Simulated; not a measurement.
## Preparing TaAlO4 (C2/m) as a host crystal

Aim: the runs on the perfect crystal TaAlO4 (C2/m) that a defect calculation needs first.

Program: an electronic-structure code. Level of theory: plane-wave PAW DFT, LDA; relaxation of the defect-free supercell from random displacements, a test of the host's stability. Results are calculated unless marked as measured.

## (1) The structure

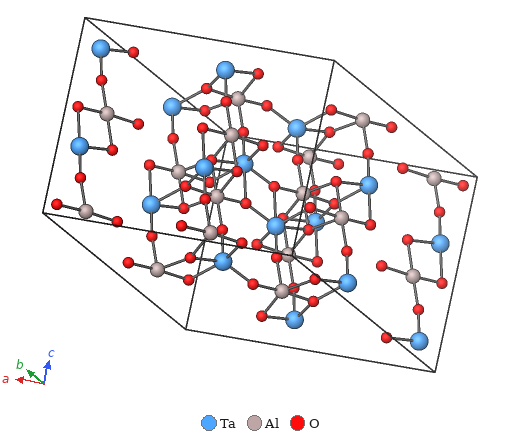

Start, viewed from a free direction; tantalum blue, aluminium light grey, oxygen red.

The cell holds 96 atoms: 16 Ta, 16 Al and 64 O. Its edges and angles: a = 12.622 Å, b = 12.622 Å, c = 12.806 Å, α = 106.9°, β = 106.9°, γ = 34.6°.

## (2) Defect free supercell relaxed from displaced atoms

The input displaces the atoms at random before the relaxation, so that it can leave a symmetric saddle if there is one.

File pristine.rattled/input.yaml:

```yaml
crystal:
  lattice:
    - [12.0517728546, -3.7499073312, 0.0020329915]
    - [12.0517728546, 3.7499073312, 0.0020329915]
    - [-3.902778217, 0.0, 12.1971293988]
  atoms:
    - { symbol: Ta, position: [0.0529685687, 0.0529685687, 0.1159900926] }
    - { symbol: Ta, position: [0.4470314313, 0.4470314313, 0.3840099074] }
    - { symbol: Al, position: [0.1004122574, 0.1004122574, 0.4104845239] }
    - { symbol: Al, position: [0.3995877426, 0.3995877426, 0.0895154761] }
    - { symbol: O, position: [0.3210254779, 0.3210254779, 0.1009814504] }
    - { symbol: O, position: [0.1789745221, 0.1789745221, 0.3990185496] }
    - { symbol: O, position: [0.0289099856, 0.0289099856, 0.4330101602] }
    - { symbol: O, position: [0.4710900144, 0.4710900144, 0.0669898398] }
    - { symbol: O, position: [0.4293207541, 0.4293207541, 0.2368456392] }
    - { symbol: O, position: [0.0706792459, 0.0706792459, 0.2631543608] }
    - { symbol: O, position: [0.3686864784, 0.3686864784, 0.4289176894] }
    - { symbol: O, position: [0.1313135216, 0.1313135216, 0.0710823106] }
    - { symbol: Ta, position: [0.0529685687, 0.0529685687, 0.6159900926] }
    - { symbol: Ta, position: [0.4470314313, 0.4470314313, 0.8840099074] }
    - { symbol: Al, position: [0.1004122574, 0.1004122574, 0.9104845239] }
    - { symbol: Al, position: [0.3995877426, 0.3995877426, 0.5895154761] }
    - { symbol: O, position: [0.3210254779, 0.3210254779, 0.6009814503] }
    - { symbol: O, position: [0.1789745221, 0.1789745221, 0.8990185496] }
    - { symbol: O, position: [0.0289099856, 0.0289099856, 0.9330101602] }
    - { symbol: O, position: [0.4710900144, 0.4710900144, 0.5669898398] }
    - { symbol: O, position: [0.4293207541, 0.4293207541, 0.7368456392] }
    - { symbol: O, position: [0.0706792459, 0.0706792459, 0.7631543608] }
    - { symbol: O, position: [0.3686864784, 0.3686864784, 0.9289176894] }
    - { symbol: O, position: [0.1313135216, 0.1313135216, 0.5710823106] }
    - { symbol: Ta, position: [0.0529685687, 0.5529685687, 0.1159900926] }
    - { symbol: Ta, position: [0.4470314313, 0.9470314313, 0.3840099074] }
    - { symbol: Al, position: [0.1004122574, 0.6004122574, 0.4104845239] }
    - { symbol: Al, position: [0.3995877426, 0.8995877426, 0.0895154761] }
    - { symbol: O, position: [0.3210254779, 0.8210254779, 0.1009814504] }
    - { symbol: O, position: [0.1789745221, 0.6789745221, 0.3990185496] }
[... 60 atom lines left out ...]
    - { symbol: O, position: [0.5289099856, 0.5289099856, 0.9330101602] }
    - { symbol: O, position: [0.9710900144, 0.9710900144, 0.5669898398] }
    - { symbol: O, position: [0.9293207541, 0.9293207541, 0.7368456392] }
    - { symbol: O, position: [0.5706792459, 0.5706792459, 0.7631543608] }
    - { symbol: O, position: [0.8686864784, 0.8686864784, 0.9289176894] }
    - { symbol: O, position: [0.6313135216, 0.6313135216, 0.5710823106] }
basis:
  ecutwfc: 420
  xc_grid: 2
hamiltonian:
  xc: lda
kpoints:
  mp_grid: { grid: [1, 1, 1] }
scf:
  occupations: { method: fermi_dirac, width: 0.01 }
  max_iter: 80
output:
  forces: true
relax:
  f_tol: 0.01
  max_steps: 120
  random_displacement: { amplitude: 0.08, seed: 57 }
checkpoint:
  write: "../pristine.rattled.run"
  compress: false
  write_wavefunctions: false
  write_every: 100000
```

On the command line:

```sh
$ dft run input.yaml --threads 4 --pin off --max-ram 7536MiB --backend cpu --events-out ev --progress --plain --runs-dir out
```

Numbers of over 12 decimals in the logs are rounded to 6 here.

What it wrote:

```text
[... repeated set-up lines and file paths are left out, and long positions are rounded to six places ...]
Engine: dft, aarch64-unknown-linux-gnu
Pseudopotentials: kind: paw
Pseudopotential: Ta, paw, valence charge 13, recommended cutoff 420 eV (normal), Ta.paw
Pseudopotential: Al, paw, valence charge 3, recommended cutoff 420 eV (normal), Al.paw
Pseudopotential: O, paw, valence charge 6, recommended cutoff 420 eV (normal), O.paw
Functional definition: SPW92
  exchange = slater_x
  correlation = pw_c
Crystal: 96 atoms, lattice volume = 1102.510 Å³
Basis set: ecut = 420 eV, 21545 PW (Γ), exchange–correlation on 180×180×180 points (8 copies of the dense FFT grid, shifted against one another)
Bands: 416, of which v1, the nominal top of the filled ones, is band 320 counted from 1 (319 counted from 0)
Symmetry: 1 space group operations
k-points: 1
Non-local potential: Ta, projectors of the file, l = 0: 3, l = 1: 2, l = 2: 2, l = 3: 1
Non-local potential: Al, projectors of the file, l = 0: 2, l = 1: 2, l = 2: 1
Non-local potential: O, projectors of the file, l = 0: 2, l = 1: 2, l = 2: 1
PAW form: soft (Blöchl's): semilocal exchange-correlation on the pseudo side does not see the compensation charge
PAW frozen core: Ta, regenerated for the run's functional, and the local potential with it (the file was generated under x = pbe(κ = 0.804, μ = 0.219515), c = pbe(β = 0.066725))
PAW frozen core: Al, regenerated for the run's functional, and the local potential with it (the file was generated under x = pbe(κ = 0.804, μ = 0.219515), c = pbe(β = 0.066725))
PAW frozen core: O, regenerated for the run's functional, and the local potential with it (the file was generated under x = pbe(κ = 0.804, μ = 0.219515), c = pbe(β = 0.066725))
PAW one-centre angular grid: Ta, 590 points (default); XC on 64 Gauss nodes
PAW one-centre angular grid: Al, 110 points (default); XC on 64 Gauss nodes
PAW one-centre angular grid: O, 110 points (default); XC on 64 Gauss nodes
Initial density: superposition of atomic densities (neutral atoms: chi_scale 0, normalization atom), corrected by the library's trained network
Initial wavefunctions: pseudopotential atomic-orbital guess
Functional: x = slater, c = lda
SCF iter   1: F=—  HF=-198790.075413 eV  |F-HF|=—  |Δ(HF+E_count)|=         —  Δρ=1.99e-2  dr2=4.24e0  ethr=1.77e-3  ⟨swp⟩=6.0  Hψ=1559  notcnv=0  defer=80
preconditioner: auto → Resta (q_TF=auto, 2.492 Å⁻¹)  ε∞=4.7  [insulator: Δε(μ)=3.630 eV  Ē_g=13.102 eV  σ=0.010 eV  W_gap=1.00  n_scr=264 (ndim 8)  ℏωp=25.3 eV  f_vac=0.094  D(μ)=0.00/eV (n_scr^D=0)  ε∞_Penn≈4.7]
SCF iter   2: F=—  HF=-198789.124788 eV  |F-HF|=—  |Δ(HF+E_count)|=   9.51e-1  Δρ=6.43e-3  dr2=2.66e-1  ethr=6.63e-4  ⟨swp⟩=2.0  Hψ=674  notcnv=0  defer=87
SCF iter   3: F=—  HF=-198789.066847 eV  |F-HF|=—  |Δ(HF+E_count)|=   5.79e-2  Δρ=2.48e-3  dr2=4.15e-2  ethr=4.16e-5  ⟨swp⟩=2.0  Hψ=537  notcnv=0  defer=87
SCF iter   4: F=—  HF=-198789.058180 eV  |F-HF|=—  |Δ(HF+E_count)|=   8.67e-3  Δρ=1.29e-3  dr2=1.65e-2  ethr=6.48e-6  ⟨swp⟩=3.0  Hψ=545  notcnv=0  defer=87
SCF iter   5: F=—  HF=-198789.054689 eV  |F-HF|=—  |Δ(HF+E_count)|=   3.49e-3  Δρ=2.29e-4  dr2=6.60e-4  ethr=2.58e-6  ⟨swp⟩=2.0  Hψ=544  notcnv=0  defer=87
SCF iter   6: F=—  HF=-198789.055676 eV  |F-HF|=—  |Δ(HF+E_count)|=   9.87e-4  Δρ=1.41e-4  dr2=2.42e-4  ethr=1.03e-7  ⟨swp⟩=2.0  Hψ=612  notcnv=0  defer=87
SCF iter   7: F=—  HF=-198789.055659 eV  |F-HF|=—  |Δ(HF+E_count)|=   1.66e-5  Δρ=4.21e-5  dr2=2.83e-5  ethr=3.79e-8  ⟨swp⟩=2.0  Hψ=531  notcnv=0  defer=87
SCF iter   8: F=—  HF=-198789.055661 eV  |F-HF|=—  |Δ(HF+E_count)|=   1.86e-6  Δρ=2.92e-5  dr2=1.02e-5  ethr=4.41e-9  ⟨swp⟩=2.0  Hψ=535  notcnv=0  defer=87
SCF iter   9: F=-198789.055661 eV  HF=-198789.055661 eV  |F-HF|=1.93e-7  |Δ(HF+E_count)|=   2.24e-7  Δρ=9.74e-6  dr2=1.16e-6  ethr=3.91e-10  ⟨swp⟩=2.0  Hψ=1274  notcnv=0
SCF 1 converged in 9 iterations: F = -198789.055661 eV  dr2 = 1.16e-6
  greatest PAW one-centre occupation: 1.000 electrons in one spin orbital (limit 2), on the Ta atom at site 49 (counted from 0), in its partial waves of l = 0
relax step   1: F+E_penalty+E_count = -198789.05566061 eV  Δ(F+E_penalty+E_count) = +0.000e0 eV  max|allowed force component| = 6.981e0 eV/Å  Δτ_max = 0.0000 Å  (9 SCF iters, dr2 threshold 2.50e-6 eV, accepted)
[... the SCF cycles and remarks between the steps are left out from here to the last step ...]
relax step   2: F+E_penalty+E_count = -198793.94197281 eV  Δ(F+E_penalty+E_count) = -4.886e0 eV  max|allowed force component| = 1.500e0 eV/Å  Δτ_max = 0.1135 Å  (7 SCF iters, dr2 threshold 1.00e-4 eV, accepted)
relax step   3: F+E_penalty+E_count = -198795.20850003 eV  Δ(F+E_penalty+E_count) = -1.267e0 eV  max|allowed force component| = 8.608e-2 eV/Å  Δτ_max = 0.0893 Å  (7 SCF iters, dr2 threshold 1.00e-4 eV, accepted)
relax step   4: F+E_penalty+E_count = -198795.21762208 eV  Δ(F+E_penalty+E_count) = -9.122e-3 eV  max|allowed force component| = 1.318e-2 eV/Å  Δτ_max = 0.0191 Å  (7 SCF iters, dr2 threshold 4.63e-7 eV, accepted)
SCF iter   1: F=—  HF=-198795.216841 eV  |F-HF|=—  |Δ(HF+E_count)|=         —  Δρ=1.62e-4  dr2=1.84e-4  ethr=2.82e-7  ⟨swp⟩=2.0  Hψ=747  notcnv=0  defer=91
SCF iter   2: F=—  HF=-198795.216771 eV  |F-HF|=—  |Δ(HF+E_count)|=   6.96e-5  Δρ=8.42e-5  dr2=5.06e-5  ethr=2.88e-8  ⟨swp⟩=1.0  Hψ=479  notcnv=0  defer=91
SCF iter   3: F=—  HF=-198795.217779 eV  |F-HF|=—  |Δ(HF+E_count)|=   1.01e-3  Δρ=4.53e-5  dr2=1.94e-5  ethr=7.91e-9  ⟨swp⟩=2.0  Hψ=625  notcnv=0  defer=91
SCF iter   4: F=—  HF=-198795.217774 eV  |F-HF|=—  |Δ(HF+E_count)|=   4.11e-6  Δρ=7.84e-6  dr2=6.46e-7  ethr=3.02e-9  ⟨swp⟩=2.0  Hψ=533  notcnv=0  defer=91
SCF iter   5: F=—  HF=-198795.217774 eV  |F-HF|=—  |Δ(HF+E_count)|=   9.00e-8  Δρ=4.70e-6  dr2=2.37e-7  ethr=1.56e-11  ⟨swp⟩=4.0  Hψ=1314  notcnv=0
SCF iter   6: F=-198795.217774 eV  HF=-198795.217774 eV  |F-HF|=1.06e-8  |Δ(HF+E_count)|=   4.48e-8  Δρ=1.33e-6  dr2=2.21e-8  ethr=1.56e-11  ⟨swp⟩=4.0  Hψ=1180  notcnv=0
SCF 5 converged in 6 iterations: F = -198795.217774 eV  dr2 = 2.21e-8
relax step   5: F+E_penalty+E_count = -198795.21777430 eV  Δ(F+E_penalty+E_count) = -1.522e-4 eV  max|allowed force component| = 2.280e-3 eV/Å  Δτ_max = 0.0021 Å  (6 SCF iters, accepted)
SCF converged after 6 iterations
Free energy (F): -198795.217774 eV
Harris-Foulkes:  -198795.217774 eV  (|F-HF|=1.06e-8)
Internal energy: -198795.217774 eV  (E = F + TS)
E sigma→0 (E₀):  -198795.217774 eV
Fermi energy:    8.690017 eV
--- Per-component energies (eV) ---
  E_band       = -4222.479074
  E_kinetic    = 17506.380067
  E_local      = -43631.864056  (includes V_loc(G=0)·N_el)
[...]
atom  11  O      0.00056159    -0.00021383    -0.00044595
  atom  12  O      0.00024114     0.00044538     0.00060949
  atom  13  Ta    -0.00167520    -0.00011915     0.00010328
  atom  14  Ta    -0.00098947     0.00024821    -0.00035834
  atom  15  Al    -0.00085856     0.00050668    -0.00052290
  atom  16  Al     0.00019294    -0.00031314    -0.00099977
  atom  17  O     -0.00053366     0.00000606    -0.00001539
  atom  18  O      0.00004158     0.00027816     0.00047970
  atom  19  O      0.00099812     0.00057023     0.00074911
  atom  20  O      0.00061059    -0.00019887     0.00049437
  atom  21  O      0.00044945    -0.00011793     0.00005002
  atom  22  O      0.00029646    -0.00002052     0.00050536
  atom  23  O     -0.00034493    -0.00004274     0.00025385
  atom  24  O      0.00049759    -0.00009518    -0.00007487
  atom  25  Ta     0.00133772     0.00014889    -0.00037868
  atom  26  Ta     0.00010550    -0.00003501     0.00117331
  atom  27  Al     0.00071737    -0.00010976     0.00063408
  atom  28  Al     0.00003273     0.00024651    -0.00113062
  atom  29  O      0.00032381    -0.00064300     0.00054034
  atom  30  O     -0.00023571     0.00001282    -0.00022313
  atom  31  O     -0.00036661     0.00001751    -0.00060564
  atom  32  O     -0.00033404     0.00016611     0.00010465
  atom  33  O      0.00036609     0.00028481     0.00058693
  atom  34  O      0.00006747     0.00015940     0.00020406
  atom  35  O      0.00013962    -0.00001814    -0.00042851
  atom  36  O     -0.00054207     0.00003493     0.00029287
  atom  37  Ta     0.00156849    -0.00006286     0.00145081
  atom  38  Ta    -0.00041034    -0.00049746    -0.00041979
  atom  39  Al     0.00023759     0.00017024     0.00051460
  atom  40  Al    -0.00070262    -0.00050547    -0.00008162
[...]
atom  85  Ta    -0.00137271    -0.00011881    -0.00106588
  atom  86  Ta    -0.00000458     0.00004394    -0.00069940
  atom  87  Al    -0.00040902     0.00001614    -0.00075578
  atom  88  Al     0.00017521    -0.00013004    -0.00024511
  atom  89  O     -0.00011370    -0.00030933     0.00021706
  atom  90  O      0.00017125    -0.00008997     0.00034151
  atom  91  O      0.00048210     0.00020817     0.00053625
  atom  92  O      0.00011417    -0.00005022    -0.00002849
  atom  93  O      0.00063325     0.00003488    -0.00040367
  atom  94  O      0.00055577    -0.00006370     0.00042430
  atom  95  O     -0.00043621    -0.00013287    -0.00007887
  atom  96  O      0.00064067    -0.00037551    -0.00020441
  max |Σ_I F_I| component: 1.50e-5 eV/Å
--- Relaxed structure (5 steps of the walk, 5 accepted, 0 SCFs on fresh bases) ---
  F+E_penalty+E_count = -198795.21777430 eV   max|allowed force component| = 2.280e-3 eV/Å
  atoms:
    - { symbol: Ta, position: [0.052779, 0.052538, 0.116511] }
    - { symbol: Ta, position: [0.447337, 0.447182, 0.384393] }
    - { symbol: Al, position: [0.100426, 0.100274, 0.411202] }
    - { symbol: Al, position: [0.399688, 0.399451, 0.089698] }
    - { symbol: O, position: [0.320836, 0.320599, 0.102184] }
    - { symbol: O, position: [0.179279, 0.179122, 0.398724] }
    - { symbol: O, position: [0.029167, 0.029025, 0.434101] }
    - { symbol: O, position: [0.470952, 0.470691, 0.066806] }
    - { symbol: O, position: [0.429199, 0.429008, 0.237177] }
    - { symbol: O, position: [0.070927, 0.070712, 0.263727] }
    - { symbol: O, position: [0.368284, 0.368130, 0.429625] }
    - { symbol: O, position: [0.131831, 0.131582, 0.071272] }
    - { symbol: Ta, position: [0.052735, 0.052578, 0.616510] }
    - { symbol: Ta, position: [0.447381, 0.447145, 0.884394] }
    - { symbol: Al, position: [0.100477, 0.100222, 0.911201] }
    - { symbol: Al, position: [0.399641, 0.399494, 0.589702] }
    - { symbol: O, position: [0.320795, 0.320642, 0.602187] }
    - { symbol: O, position: [0.179317, 0.179078, 0.898694] }
    - { symbol: O, position: [0.029235, 0.028955, 0.934092] }
    - { symbol: O, position: [0.470888, 0.470750, 0.566799] }
    - { symbol: O, position: [0.429196, 0.429005, 0.737176] }
    - { symbol: O, position: [0.070907, 0.070711, 0.763725] }
    - { symbol: O, position: [0.368325, 0.368098, 0.929624] }
    - { symbol: O, position: [0.131786, 0.131627, 0.571279] }
    - { symbol: Ta, position: [0.052775, 0.552534, 0.116512] }
    - { symbol: Ta, position: [0.447337, 0.947182, 0.384385] }
    - { symbol: Al, position: [0.100425, 0.600264, 0.411203] }
    - { symbol: Al, position: [0.399691, 0.899443, 0.089693] }
    - { symbol: O, position: [0.320834, 0.820593, 0.102175] }
    - { symbol: O, position: [0.179274, 0.679118, 0.398712] }
    - { symbol: O, position: [0.029179, 0.529010, 0.434100] }
    - { symbol: O, position: [0.470941, 0.970694, 0.066795] }
    - { symbol: O, position: [0.429202, 0.928992, 0.237167] }
    - { symbol: O, position: [0.070922, 0.570693, 0.263727] }
    - { symbol: O, position: [0.368292, 0.868129, 0.429624] }
    - { symbol: O, position: [0.131822, 0.631595, 0.071281] }
    - { symbol: Ta, position: [0.052731, 0.552578, 0.616511] }
    - { symbol: Ta, position: [0.447381, 0.947143, 0.884385] }
    - { symbol: Al, position: [0.100465, 0.600236, 0.911206] }
    - { symbol: Al, position: [0.399646, 0.899494, 0.589696] }
    - { symbol: O, position: [0.320801, 0.820643, 0.602201] }
    - { symbol: O, position: [0.179320, 0.679088, 0.898727] }
    - { symbol: O, position: [0.029200, 0.528994, 0.934100] }
    - { symbol: O, position: [0.470895, 0.970750, 0.566808] }
    - { symbol: O, position: [0.429223, 0.928992, 0.737169] }
    - { symbol: O, position: [0.070914, 0.570725, 0.763731] }
    - { symbol: O, position: [0.368330, 0.868090, 0.929618] }
    - { symbol: O, position: [0.131778, 0.631629, 0.571278] }
    - { symbol: Ta, position: [0.552771, 0.052534, 0.116511] }
    - { symbol: Ta, position: [0.947339, 0.447181, 0.384384] }
    - { symbol: Al, position: [0.600416, 0.100274, 0.411203] }
    - { symbol: Al, position: [0.899691, 0.399444, 0.089691] }
    - { symbol: O, position: [0.820838, 0.320593, 0.102172] }
    - { symbol: O, position: [0.679275, 0.179119, 0.398713] }
    - { symbol: O, position: [0.529152, 0.029036, 0.434101] }
    - { symbol: O, position: [0.970957, 0.470683, 0.066795] }
    - { symbol: O, position: [0.929195, 0.429003, 0.237167] }
    - { symbol: O, position: [0.570900, 0.070711, 0.263728] }
    - { symbol: O, position: [0.868289, 0.368132, 0.429624] }
    - { symbol: O, position: [0.631823, 0.131590, 0.071281] }
    - { symbol: Ta, position: [0.552731, 0.052580, 0.616512] }
    - { symbol: Ta, position: [0.947378, 0.447147, 0.884384] }
    - { symbol: Al, position: [0.600467, 0.100233, 0.911204] }
    - { symbol: Al, position: [0.899649, 0.399493, 0.589696] }
[...]
- { symbol: Ta, position: [0.552780, 0.552537, 0.116516] }
    - { symbol: Ta, position: [0.947337, 0.947180, 0.384391] }
    - { symbol: Al, position: [0.600432, 0.600271, 0.411206] }
    - { symbol: Al, position: [0.899683, 0.899457, 0.089701] }
[...]
- { symbol: O, position: [0.929196, 0.929013, 0.237176] }
    - { symbol: O, position: [0.570938, 0.570717, 0.263734] }
    - { symbol: O, position: [0.868282, 0.868128, 0.429621] }
    - { symbol: O, position: [0.631827, 0.631586, 0.071274] }
    - { symbol: Ta, position: [0.552735, 0.552580, 0.616516] }
    - { symbol: Ta, position: [0.947378, 0.947144, 0.884393] }
    - { symbol: Al, position: [0.600470, 0.600229, 0.911206] }
    - { symbol: Al, position: [0.899642, 0.899490, 0.589697] }
    - { symbol: O, position: [0.820788, 0.820637, 0.602178] }
    - { symbol: O, position: [0.679314, 0.679076, 0.898702] }
    - { symbol: O, position: [0.529225, 0.528970, 0.934101] }
    - { symbol: O, position: [0.970896, 0.970742, 0.566802] }
    - { symbol: O, position: [0.929195, 0.928992, 0.737174] }
    - { symbol: O, position: [0.570897, 0.570713, 0.763730] }
    - { symbol: O, position: [0.868325, 0.868098, 0.929627] }
    - { symbol: O, position: [0.631784, 0.631628, 0.571280] }
```

Wall time 1.7 min (4 threads of Arm Neoverse N1, shared host); peak memory 1.6 GiB.

Step by step:

| step | energy less that of the first step (eV) | largest force component (eV/Å) |
| --- | --- | --- |
| 1 | 0.0000 | 6.9812 |
| 2 | -4.8863 | 1.5001 |
| 3 | -6.1528 | 0.0861 |
| 4 | -6.1620 | 0.0132 |
| 5 | -6.1621 | 0.0023 |

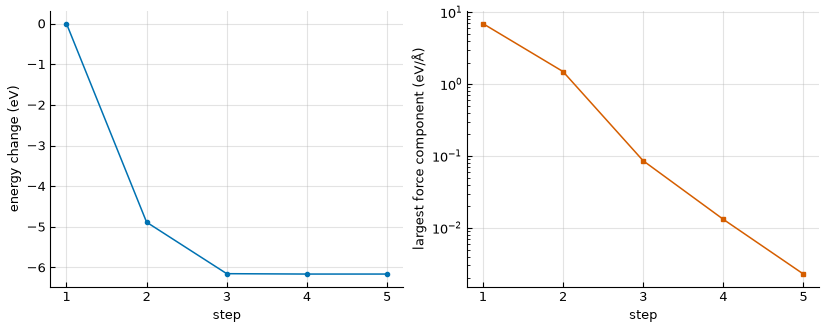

Energy and largest force along the relaxation.

The atoms that moved most (Å, from the sites as typed, ahead of the random displacement, the mean shift of all atoms taken out):

| atom | dx | dy | dz | length |
| --- | --- | --- | --- | --- |
| O18 | 0.009 | 0.000 | -0.009 | 0.013 |
| O77 | -0.009 | 0.000 | 0.009 | 0.013 |
| O65 | -0.009 | 0.000 | 0.009 | 0.013 |
| O41 | -0.009 | 0.000 | 0.009 | 0.013 |
| O90 | 0.009 | 0.000 | -0.009 | 0.013 |
| O89 | -0.009 | 0.000 | 0.009 | 0.013 |
| O17 | -0.009 | 0.000 | 0.009 | 0.013 |
| O78 | 0.009 | 0.000 | -0.009 | 0.013 |

The relaxation ends 64 meV an atom lower than the displaced start, with a largest force component of 0.0023 eV/Å.

## (3) Results

```
symmetric supercell less the displaced and relaxed one : 0.000 eV
```

**Reading.** The energy fell by 6.162 eV from the randomly displaced start; against the sites as typed, O18 ends farthest off, by 0.01 Å, once the mean shift is taken out. The displaced cell ends within 0.01 eV of the symmetric one, so no lower structure shows in this supercell. All at zero temperature.

[Logs are printed without paths, hosts, clocks, repeated set-up lines and the standing remarks that a program may print on its own settings, such as how far it seeks lower states.]

[Hosts, paths, dates, database ids (printed as entryN), source tags and the programs' standing remarks are cut or masked in the printed files.]

[Runs of the host that timed out are not shown.]

[For some hosts the program warned that the k-mesh of the response run may be too coarse for force constants and the static dielectric constant; such warnings are not always shown.]
